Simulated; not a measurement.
# Br_F in YF₃ by LDA and PBEsol

Br on an F site (Br_F) in YF₃ (Pnma), in a supercell of 64 atoms, run with LDA and with PBEsol, both on LDA geometries. Chemical potentials are those of the pure elements in each functional. For F that is the F-rich limit. Other conditions shift all charge states alike, by an amount that depends on the compounds of Br too. Each panel has its own valence edge at zero. The table lists the levels that lie inside the gap in both.

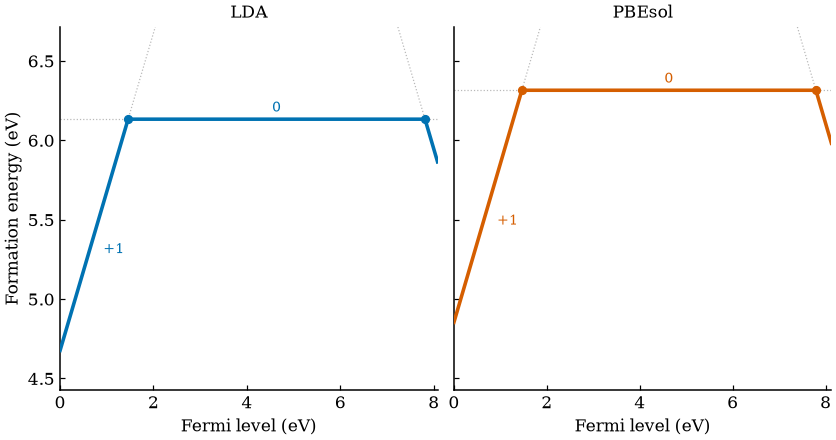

```
level above the valence edge (eV)   LDA  PBEsol
                          ε(+1/0)  1.46    1.46
                          ε(0/−1)  7.81    7.79
                              gap  8.08    8.12
```

The gap opens from 8.08 eV in LDA to 8.12 eV in PBEsol. Through the gap the lowest state goes +1 → 0 → −1 in both. Of the levels inside both gaps, counted from each one's valence edge, ε(0/−1) moves the most, down by 0.02 eV. Under these conditions the neutral defect costs 6.13 eV in LDA and 6.32 eV in PBEsol. Charge states from +1 to −1 were run. Dotted lines continue the other charge states.

Values given without a source come from calculations.

Measured cost of this study's runs, whether or not they are used above, all on 4 threads of Arm Neoverse V1, shared host:

| run | level | formula | atoms | charge | k-mesh | cutoff | runs | wall time |
| --- | --- | --- | --- | --- | --- | --- | --- | --- |
| cell relaxation | LDA | YF3 | 16 | 0 | 5×4×7 | 420 eV | 1 | 57 s |
| DFPT phonons | LDA | YF3 | 16 | 0 | 4×4×6 | 420 eV | 1 | 7.9 min |
| relaxation of atoms | LDA, spin-polarised | Y16BrF47 | 64 | -1 to +1 | 1×1×1 | 420 eV | 2 | 3.1 to 4.2 min each |
| relaxation of atoms | LDA | Y16BrF47 | 64 | 0 | 1×1×1 | 420 eV | 1 | 72 s |
| relaxation of atoms | LDA | YF3 | 32 | 0 | 1×1×2 | 420 eV | 1 | 4.8 s |
| SCF and fields at the nuclei | LDA, spin-polarised | Y16BrF47 | 64 | -1 to +1 | 1×1×1 | 420 eV | 2 | 52 to 54 s each |
| SCF | LDA | Y16BrF47 | 64 | 0 | 1×1×1 | 420 eV | 1 | 20 s |
| SCF and bands | LDA | YF3 | 32 | 0 | 1×1×2 | 420 eV | 1 | 7.1 min |
| place-levels (post-processing) | LDA | Y16BrF47 | 64 | 0 | – | – | 1 | 0.22 s |
| SCF and fields at the nuclei, from a saved state | PBEsol, spin-polarised | Y16BrF47 | 64 | -1 to +1 | 1×1×1 | 420 eV | 2 | 50 to 52 s each |
| SCF, from a saved state | PBEsol | Y16BrF47 | 64 | 0 | 1×1×1 | 420 eV | 1 | 20 s |
| SCF and bands | PBEsol | YF3 | 32 | 0 | 1×1×2 | 420 eV | 1 | 7 min |
| place-levels (post-processing) | PBEsol | Y16BrF47 | 64 | 0 | – | – | 1 | 0.23 s |

Each time is that of one step. Some steps read the files of earlier runs, which need not all be listed here.
